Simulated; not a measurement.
# How the lattice of Zr takes up heat

Zirconium (Zr) in the hexagonal space group P6₃/mmc, a = 3.232 Å and c = 5.179 Å. The phonons behind the curve were computed with PBE from force constants that density-functional perturbation theory gave on 4 × 4 × 2 wavevectors (a plane-wave cutoff of 789 eV and 12 × 12 × 6 k-points).

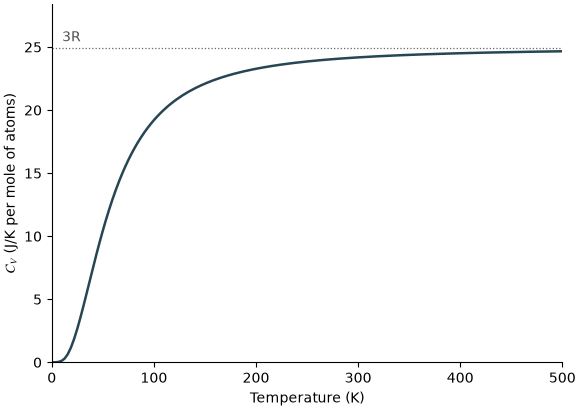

At 300 K the heat capacity is 24.2 J/K per mole of atoms, 97 % of the classical 3R = 24.9. It passes half of the classical value at 58 K. The highest phonon frequency is 192 cm⁻¹, which corresponds to 276 K: far below that temperature the stiffest modes are hardly excited. The calculation is harmonic and at constant volume, so a measured heat capacity at constant pressure lies somewhat higher at high temperature.

Cost of the run (DFPT phonons and electron-phonon coupling, PBE, Zr, 2 atoms, k-mesh 12×12×6, cutoff 789.1 eV, q-mesh 4×4×2): 3.1 min of wall time on 16 threads of Arm Neoverse V2, shared host.
